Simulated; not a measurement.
**BNH (quartet): correlated methods under varied settings at distance B1–H3 = 0.951 Å**

What do other methods and options give for BNH (quartet) at this geometry, and how long do they take?

Program: an electronic-structure code, Gaussian basis. Level of theory: the settings change from run to run. These are calculated values, not measurements.

17 further runs of the same task are left out: 12 that didn't finish, 5 set aside as unsound or not needed.

## (1) The geometry

The geometry derives from a PBE0/def2-TZVP stationary point (not a proven minimum). One bond is set to the value named and the two fragments are kept rigid.

3 atoms, charge 0, spin multiplicity 4.

Atoms are counted from 1 here; the program's logs count them from 0.

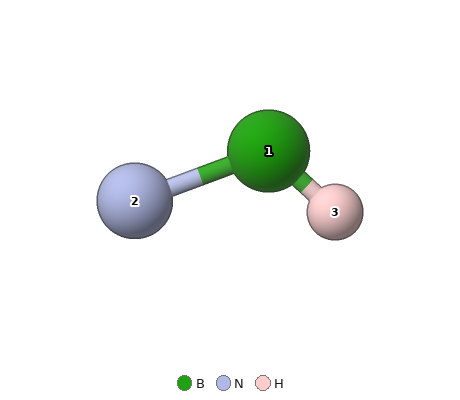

The geometry (boron green, nitrogen light blue, hydrogen pink); atoms are numbered from 1 in the order of the file.

## (2) HF/def2-mTZVP

File in.yaml:

```yaml
crystal:
  periodic: [false, false, false]
  atoms:
    - {symbol: B, position_ang: [0.000000, -0.177334, 0.779019]}
    - {symbol: N, position_ang: [0.000000, 0.095319, -0.698970]}
    - {symbol: H, position_ang: [0.000000, 0.577479, 1.357515]}
basis:
  gaussian: {orbitals: def2-mTZVP, point_charges: [{charge: 0.50, position_ang: [4.774, -0.224, -0.279]}]}
magnetization: {spin_polarized: false, initial_magnetization: 3}
hamiltonian: {xc: hf}
scf: {lower_state_search: full}
output: {orbitals: {seedname: orbitals}}
```

The run is started by

```
$ dft run in.yaml --threads 1 --pin off --events-out ev --progress --plain --max-ram 2393MiB
```

Output:

```text
Functional definition: HF
  name "HF"
  cite "Fock, Z. Phys. 61, 126 (1930) doi:10.1007/BF01340294"
  parent pbe
  exchange = exact_x
  correlation = 0
367 factors; integrals over basis functions are off by at most 8.8e-4 eV
mean field evaluation 1: about -2163.2493 eV, gradient 1.2e1 eV
mean field evaluation 2: about -2163.2509 eV, gradient 1.2e1 eV
mean field evaluation 4: about -2164.6084 eV, gradient 1.8e0 eV
mean field evaluation 8: about -2164.6484 eV, gradient 3.8e-1 eV
mean field evaluation 16: about -2101.8167 eV, gradient 1.5e2 eV
mean field evaluation 32: about -2162.9015 eV, gradient 8.1e0 eV
mean field evaluation 64: about -2125.1594 eV, gradient 6.3e1 eV
mean field evaluation 96: about -2164.6576 eV, gradient 4.9e-3 eV
mean field evaluation 128: about -2164.6576 eV, gradient 2.1e-3 eV
mean field evaluation 160: about -2164.6576 eV, gradient 1.6e-5 eV
mean field -2164.65761143 eV, -79.5496999625 hartree, gradient 5.3e-5 eV, S^2 3.750000; 6 other end points of the search recorded, 0 dependent functions left out
reference -2164.65761143 eV, -79.5496999625 hartree; 8, 5 occupied and 33, 36 virtual orbitals, 367 factors
Total energy: -2164.65761143 eV, -79.5496999625 hartree
```

Run time: 0.42 s. Hardware: 1 thread of Arm Neoverse V1, shared host.

## (3) NEVPT2(7,6)/STO-3G

File in.yaml:

```yaml
crystal:
  periodic: [false, false, false]
  atoms:
    - {symbol: B, position_ang: [0.000000, -0.177334, 0.779019]}
    - {symbol: N, position_ang: [0.000000, 0.095319, -0.698970]}
    - {symbol: H, position_ang: [0.000000, 0.577479, 1.357515]}
basis:
  gaussian: {orbitals: STO-3G}
magnetization: {spin_polarized: false, initial_magnetization: 3}
correlation: {method: sc_nevpt2, electrons: all, active_space: {window: {electrons: 7, orbitals: 6}}}
scf: {lower_state_search: light}
```

Same command.

Output (excerpt; [...] marks lines left out):

```text
Functional definition: HF
  name "HF"
  cite "Fock, Z. Phys. 61, 126 (1930) doi:10.1007/BF01340294"
  parent pbe
[...]
143 factors; integrals over basis functions are off by at most 2.6e-5 eV
[...]
mean field -2136.33095352 eV, -78.5087144848 hartree, gradient 2.0e-6 eV, S^2 3.750000; 0 other end points of the search recorded, 0 dependent functions left out
reference -2136.33095352 eV, -78.5087144848 hartree; 8, 5 occupied and 3, 6 virtual orbitals, 143 factors
state -2136.85618253 eV, -78.5280162947 hartree
state -2136.85618253 eV, -78.5280162947 hartree; corrected -2137.39179211 eV, -78.5476995840 hartree
state -2136.53588913 eV, -78.5162457295 hartree
state -2136.53588913 eV, -78.5162457295 hartree; corrected -2137.35210812 eV, -78.5462412239 hartree
state -2136.85618253 eV, -78.5280162947 hartree; corrected -2137.39179211 eV, -78.5476995840 hartree
Total energy: -2137.39179211 eV, -78.5476995840 hartree
```

Run time: 0.21 s. Hardware: 1 thread of Arm Neoverse V1, shared host.

From the report: 55 determinants; active occupations 2.00, 1.98, 1.00, 1.00, 1.00, 0.02.

## (4) CCSD(T) on ROHF/6-31G*

File in.yaml:

```yaml
crystal:
  periodic: [false, false, false]
  atoms:
    - {symbol: B, position_ang: [0.000000, -0.177334, 0.779019]}
    - {symbol: N, position_ang: [0.000000, 0.095319, -0.698970]}
    - {symbol: H, position_ang: [0.000000, 0.577479, 1.357515]}
basis:
  gaussian: {orbitals: "6-31G*"}
magnetization: {spin_polarized: false, initial_magnetization: 3}
correlation: {method: ccsd_t, electrons: all}
scf: {omitted_lower_state_checks: [cluster_reference]}
output: {forces: true}
```

Launched as before.

Output (excerpt; [...] marks lines left out):

```text
Functional definition: HF
  name "HF"
  cite "Fock, Z. Phys. 61, 126 (1930) doi:10.1007/BF01340294"
  parent pbe
[...]
310 factors; integrals over basis functions are off by at most 6.1e-4 eV
[...]
mean field -2163.97610608 eV, -79.5246551029 hartree, gradient 9.4e-6 eV, S^2 3.750000; 2 other end points of the search recorded, 0 dependent functions left out
reference -2163.97610608 eV, -79.5246551029 hartree; 8, 5 occupied and 24, 27 virtual orbitals, 310 factors
second order -4.18969782 eV of doubles, -0.10221658 eV of singles
cycle   1  -4.82770267 eV  change   -5.3e-1 eV  update   5.1e-2
[...]
cycle  16  -5.03057117 eV  change   -3.5e-7 eV  update   5.8e-7
perturbative correction -0.10033334 eV, -0.0036871822 hartree
[...]
Total energy: -2169.10701059 eV, -79.7132123658 hartree
Atom 0 at     0.000000    -0.177334     0.779019 Å, force    -0.000000    -9.352505    -6.797292 eV/Å
Atom 1 at     0.000000     0.095319    -0.698970 Å, force    -0.000000    -0.000957    -0.584192 eV/Å
Atom 2 at     0.000000     0.577479     1.357515 Å, force     0.000000     9.353462     7.381484 eV/Å
Dipole moment:     0.000000     0.025608     0.227680 e Å
Checks for a lower state left out: cluster_reference
```

Run time: 1.9 s. Hardware: 1 thread of Arm Neoverse V1, shared host.

From the report: correlation -5.1309 eV; T1 0.018; largest double amplitude 0.03.

## (5) MRCISD+Q(relaxed)(3,4)/def2-SVP

File in.yaml:

```yaml
crystal:
  periodic: [false, false, false]
  atoms:
    - {symbol: B, position_ang: [0.000000, -0.177334, 0.779019]}
    - {symbol: N, position_ang: [0.000000, 0.095319, -0.698970]}
    - {symbol: H, position_ang: [0.000000, 0.577479, 1.357515]}
basis:
  gaussian: {orbitals: def2-SVP}
magnetization: {spin_polarized: false, initial_magnetization: 3}
correlation: {method: fic_mrcisd_q_relaxed, electrons: outside_noble_gas, active_space: {window: {electrons: 3, orbitals: 4}, states: [{multiplicity: 4, weights: [1, 1, 1]}], root: 2}}
accuracy: high
scf: {lower_state_search: full}
```

Launched as before.

Output (excerpt; [...] marks lines left out):

```text
Functional definition: HF
  name "HF"
  cite "Fock, Z. Phys. 61, 126 (1930) doi:10.1007/BF01340294"
  parent pbe
[...]
693 factors; integrals over basis functions are off by at most 3.2e-9 eV
[...]
mean field -2162.07290990 eV, -79.4547139331 hartree, gradient 3.6e-8 eV, S^2 3.750000; 8 other end points of the search recorded, 0 dependent functions left out
reference -2162.07290990 eV, -79.4547139331 hartree; 8, 5 occupied and 25, 28 virtual orbitals, 693 factors
state -2161.77433473 eV, -79.4437414979 hartree
state -2159.35297734 eV, -79.3547582552 hartree
state -2154.12762991 eV, -79.1627302790 hartree
contracted CI cycle   1: correlation 0.00000000 eV, 0.0000000000 hartree, residual 2.06e1 eV
contracted CI cycle   2: correlation -4.86897236 eV, -0.1789314340 hartree, residual 2.92e0 eV
contracted CI cycle   3: correlation -5.00004283 eV, -0.1837481848 hartree, residual 8.31e-1 eV
[...]
contracted CI cycle 120: correlation -5.60732195 eV, -0.2060652811 hartree, residual 1.58e-6 eV
contracted CI cycle 121: correlation -5.60732195 eV, -0.2060652811 hartree, residual 2.43e-7 eV
contracted CI cycle 122: correlation -5.60732195 eV, -0.2060652811 hartree, residual 4.95e-7 eV
contracted CI cycle 123: correlation -5.60732195 eV, -0.2060652811 hartree, residual 9.15e-7 eV
contracted CI cycle 124: correlation -5.60732195 eV, -0.2060652811 hartree, residual 2.38e-7 eV
contracted CI cycle 125: correlation -5.60732195 eV, -0.2060652811 hartree, residual 1.08e-7 eV
contracted CI cycle 126: correlation -5.60732195 eV, -0.2060652811 hartree, residual 5.66e-8 eV
contracted CI cycle 127: correlation -5.60732195 eV, -0.2060652811 hartree, residual 2.08e-7 eV
contracted CI cycle 128: correlation -5.60732195 eV, -0.2060652811 hartree, residual 8.03e-8 eV
state -2154.12762991 eV, -79.1627302790 hartree; corrected -2160.58371198 eV, -79.3999869190 hartree
Total energy: -2160.58371198 eV, -79.3999869190 hartree
```

Run time: 3.2 s. Hardware: 1 thread of Arm Neoverse V1, shared host.

From the report: 2 determinants; active occupations (of the averaged states) 1.00, 0.67, 0.67, 0.67.

## (6) CCSD on UHF/6-31G*

File in.yaml:

```yaml
crystal:
  periodic: [false, false, false]
  atoms:
    - {symbol: B, position_ang: [0.000000, -0.177334, 0.779019]}
    - {symbol: N, position_ang: [0.000000, 0.095319, -0.698970]}
    - {symbol: H, position_ang: [0.000000, 0.577479, 1.357515]}
basis:
  gaussian: {orbitals: "6-31G*", point_charges: [{charge: 1.00, position_ang: [3.639, -0.501, -0.117]}]}
magnetization: {spin_polarized: true, initial_magnetization: 3}
correlation: {method: ccsd, electrons: outside_noble_gas}
output: {forces: true}
```

The command is unchanged.

Output (excerpt; [...] marks lines left out):

```text
Functional definition: HF
  name "HF"
  cite "Fock, Z. Phys. 61, 126 (1930) doi:10.1007/BF01340294"
  parent pbe
[...]
310 factors; integrals over basis functions are off by at most 6.1e-4 eV
[...]
mean field -2164.05599646 eV, -79.5275910200 hartree, gradient 5.0e-6 eV, S^2 3.759164; 6 other end points of the search recorded, 0 dependent functions left out
determinant -2164.05599646 eV, -79.5275910200 hartree, with singles and doubles -2168.74889636 eV, -79.7000519105 hartree
determinant -2162.49585557 eV, -79.4702568999 hartree, with singles and doubles -2167.44625744 eV, -79.6521808132 hartree
determinant -2161.93063801 eV, -79.4494855375 hartree, with singles and doubles -2166.88884829 eV, -79.6316964046 hartree
determinant -2161.62167715 eV, -79.4381314355 hartree, with singles and doubles -2166.47394708 eV, -79.6164490665 hartree
2 core orbitals not correlated: weight in the atoms' cores, before any rotation towards them, 1.000 or more for the frozen orbitals, at most 0.000 for the correlated occupied ones
reference -2164.05599646 eV, -79.5275910200 hartree; 6, 3 occupied and 24, 27 virtual orbitals, 310 factors
second order -3.93687405 eV of doubles, -0.00000000 eV of singles
cycle   1  -4.69323414 eV  change   -3.3e-4 eV  update   1.8e-3
[...]
cycle  15  -4.69450746 eV  change    1.3e-7 eV  update   4.9e-7
[...]
Total energy: -2168.75050392 eV, -79.7001109871 hartree
Atom 0 at     0.000000    -0.177334     0.779019 Å, force     0.031884    -9.258546    -6.710057 eV/Å
Atom 1 at     0.000000     0.095319    -0.698970 Å, force     0.093960    -0.019007    -0.613193 eV/Å
Atom 2 at     0.000000     0.577479     1.357515 Å, force    -0.145156     9.302339     7.389244 eV/Å
Dipole moment:    -0.149576     0.037519     0.249955 e Å
```

Run time: 1.6 s. Hardware: 1 thread of Arm Neoverse V1, shared host.

From the report: ⟨S²⟩ of the determinant 3.759 (pure quartet: 3.75); correlation -4.6945 eV; T1 0.020; largest double amplitude 0.04.

## (7) CCSD on ROHF/aug-cc-pVDZ

File in.yaml:

```yaml
crystal:
  periodic: [false, false, false]
  atoms:
    - {symbol: B, position_ang: [0.000000, -0.177334, 0.779019]}
    - {symbol: N, position_ang: [0.000000, 0.095319, -0.698970]}
    - {symbol: H, position_ang: [0.000000, 0.577479, 1.357515]}
basis:
  gaussian: {orbitals: aug-cc-pVDZ}
magnetization: {spin_polarized: false, initial_magnetization: 3}
correlation: {method: ccsd, electrons: all}
output: {forces: true}
```

Same command.

Output (excerpt; [...] marks lines left out):

```text
Functional definition: HF
  name "HF"
  cite "Fock, Z. Phys. 61, 126 (1930) doi:10.1007/BF01340294"
  parent pbe
[...]
543 factors; integrals over basis functions are off by at most 5.2e-4 eV
[...]
mean field -2164.24421794 eV, -79.5345080320 hartree, gradient 2.7e-6 eV, S^2 3.750000; 5 other end points of the search recorded, 0 dependent functions left out
[...]
determinant -2164.24421794 eV, -79.5345080320 hartree, with singles and doubles -2169.53609047 eV, -79.7289807603 hartree
determinant -2162.49747053 eV, -79.4703162486 hartree, with singles and doubles -2168.08573583 eV, -79.6756812104 hartree
determinant -2161.88040805 eV, -79.4476396206 hartree, with singles and doubles -2167.54686689 eV, -79.6558781421 hartree
determinant -2161.75538086 eV, -79.4430449561 hartree, with singles and doubles -2167.29315754 eV, -79.6465544955 hartree
reference -2164.24421794 eV, -79.5345080320 hartree; 8, 5 occupied and 47, 50 virtual orbitals, 543 factors
second order -4.39503255 eV of doubles, -0.10743333 eV of singles
cycle   1  -5.29542799 eV  change   -2.7e-1 eV  update   2.1e-2
[...]
cycle  15  -5.32032532 eV  change    4.0e-8 eV  update   5.0e-7
[...]
Total energy: -2169.56454326 eV, -79.7300263812 hartree
Atom 0 at     0.000000    -0.177334     0.779019 Å, force     0.000000    -9.472335    -6.669065 eV/Å
Atom 1 at     0.000000     0.095319    -0.698970 Å, force     0.000000     0.022163    -0.830081 eV/Å
Atom 2 at     0.000000     0.577479     1.357515 Å, force    -0.000000     9.450172     7.499146 eV/Å
Dipole moment:     0.000000     0.053479     0.216248 e Å
```

It took 9 s on 1 thread of Arm Neoverse V1, shared host.

From the report: correlation -5.3203 eV; T1 0.019; largest double amplitude 0.02.

## (8) The runs in one table

```
                                                         level         correlated  functions  energy (eV)    time
                         HF/def2-mTZVP (beside a point charge)                            41   -2164.6576  0.42 s
                                            NEVPT2(7,6)/STO-3G                all         11   -2137.3918  0.21 s
                                        CCSD(T) on ROHF/6-31G*                all         32   -2169.1070   1.9 s
MRCISD+Q(relaxed)(3,4)/def2-SVP (excited root 2 of an average)  outside noble gas         33   -2160.5837   3.2 s
                    CCSD on UHF/6-31G* (beside a point charge)  outside noble gas         32   -2168.7505   1.6 s
                                      CCSD on ROHF/aug-cc-pVDZ                all         55   -2169.5645     9 s
```

## (9) Summary of results

| quantity | value |
| --- | --- |
| runs | 6 |
| quickest | NEVPT2(7,6)/STO-3G, 0.21 s |
| slowest | CCSD on ROHF/aug-cc-pVDZ, 9 s |

In words: Total energies in different bases, with other cores or another treatment of relativity can't be set against each other. CCSD on ROHF/aug-cc-pVDZ took 43 times as long as NEVPT2(7,6)/STO-3G; the jobs differ in more than the method.
